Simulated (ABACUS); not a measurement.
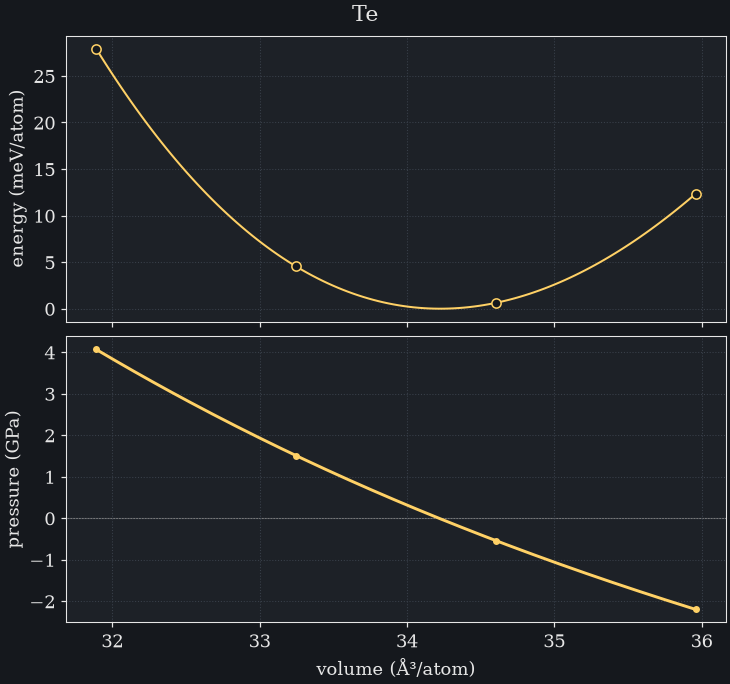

The figure shows the energy and pressure against volume for Te, space group P3_121 (No. 152).

Cell as given: a = 4.454 Å, b = 4.454 Å, c = 5.924 Å, α = 90.00°, β = 90.00°, γ = 120.00°; 3 atoms.

Computed with ABACUS 3.10.1: DFT in plane waves or numerical atomic orbitals with pseudopotentials, no spin polarisation; energies at scaled volumes of the given cell, shape and fractions fixed, counted from the fit's minimum, third-order Birch-Murnaghan fit. Level: r2SCAN.

- k mesh: 4×4×3
- occupations: Fermi–Dirac
- smearing width: 0.05 eV
- potentials: SG15 ONCV 1.2 PBE
- wave cutoff: 1306 eV
- density cutoff: 5225 eV
- program settings: basis pw

### How stiff is the solid, and where is its volume at rest?

A third-order Birch–Murnaghan fit gives V0 = 34.23 Å³/atom, B0 = 49.3 GPa and B′ = 4.5.

### Read off the course of the pressure.

It falls from 4.07 GPa at volume 31.89 Å³/atom to −2.20 GPa at 35.96 Å³/atom, and changes sign near 34.2 Å³/atom.

Keep in mind: shape and atomic fractions are frozen while scaling, which makes layered, chain and framework solids too stiff.

Cost: 5 timed runs behind this (r2SCAN equation of state; inputs of 3 atoms) needed 59 s to 4.2 min of wall time each (median 64 s), on 4 MPI ranks of AMD EPYC 7R43 (Zen 3). Launch command: `OMP_NUM_THREADS=1 mpirun -np 4 abacus > log`. The hosts were shared with other jobs.
